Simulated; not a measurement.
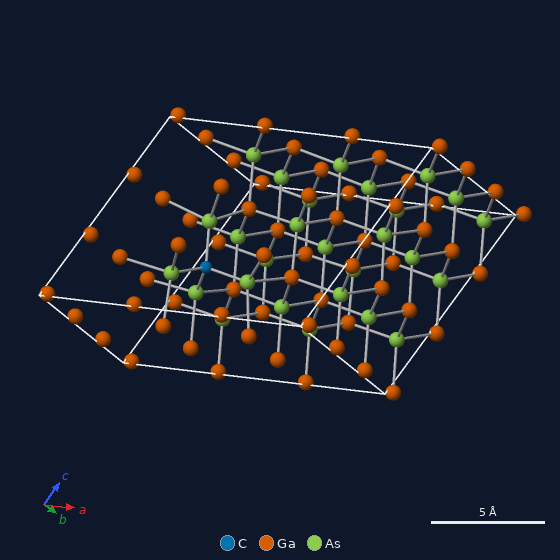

A ball-and-stick picture of a crystal structure, seen from a general direction. The supercell is drawn as a box. The host is GaAs, in a cell of 54 sites, and the cell is neutral.

### Where does the cell differ from the host, and how?

Carbon on a gallium site (a substitutional impurity). It is bonded to four As in a tetrahedral arrangement at about 2.1 Å.

The numbers come from DFT LDA, scalar-relativistic, plane waves, PAW, using a 420 eV plane-wave basis, k-point mesh 2×2×2, Gaussian smearing of 0.02 eV, collinear spins.

### Is there a net spin in the supercell?

No net moment in this solution; with an odd number of electrons that comes from partly filled bands.

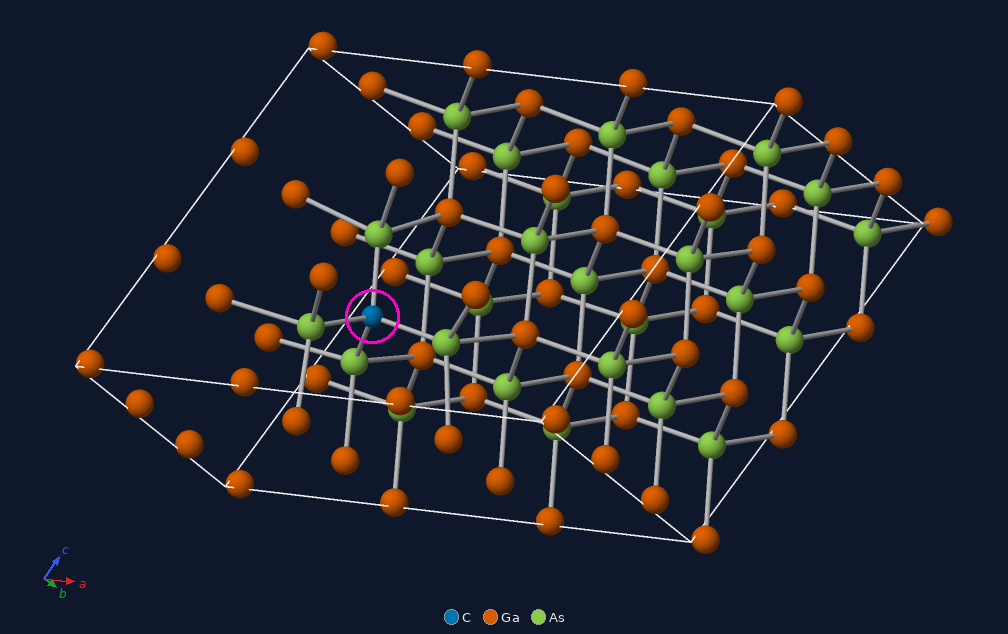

The same cell with a ring at the defect's site.

The atoms were relaxed in the host's cell with DFT LDA, scalar-relativistic, plane waves, PAW.

The LDA relaxation behind this (54 atoms in its input) took 11 min (wall time) on 8 threads of Intel Xeon Platinum 8375C (Ice Lake), with a peak memory of 15 GiB. The machine was shared, so the time is rough. The program was a development build.
